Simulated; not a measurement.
# Spin-resolved density of states of EuBrO monolayer

EuBrO monolayer, a = 3.924 Å in the plane. An LDA+U calculation by the program (a plane-wave cutoff of 420 eV and 8 × 8 × 1 k-points). An effective U acts on Eu f (6 eV). Moments: Eu 5.9 μB, all in one direction; whether another order lies lower isn't shown here. The curves are smoothed (Gaussian, σ = 0.15 eV).

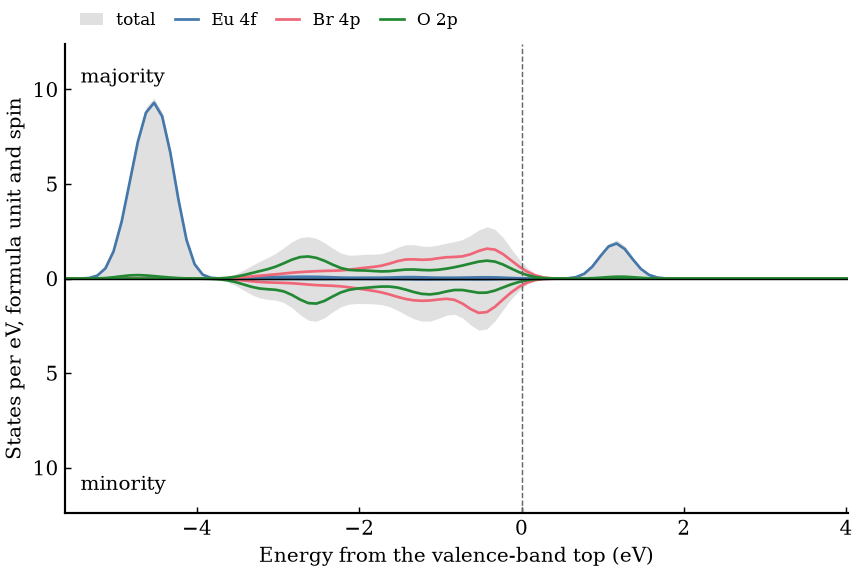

The net spin moment, the surplus of filled majority states, is 6.00 μB per formula unit. The gap is 1.0 eV wide, both spins counted.

Run time: 72 s on 4 threads of Arm Neoverse V1, shared host (SCF, states at listed k-points, fields at the nuclei and DOS, LDA+U, spin-polarised, EuBrO, 6 atoms, k-mesh 8×8×1, cutoff 420 eV).
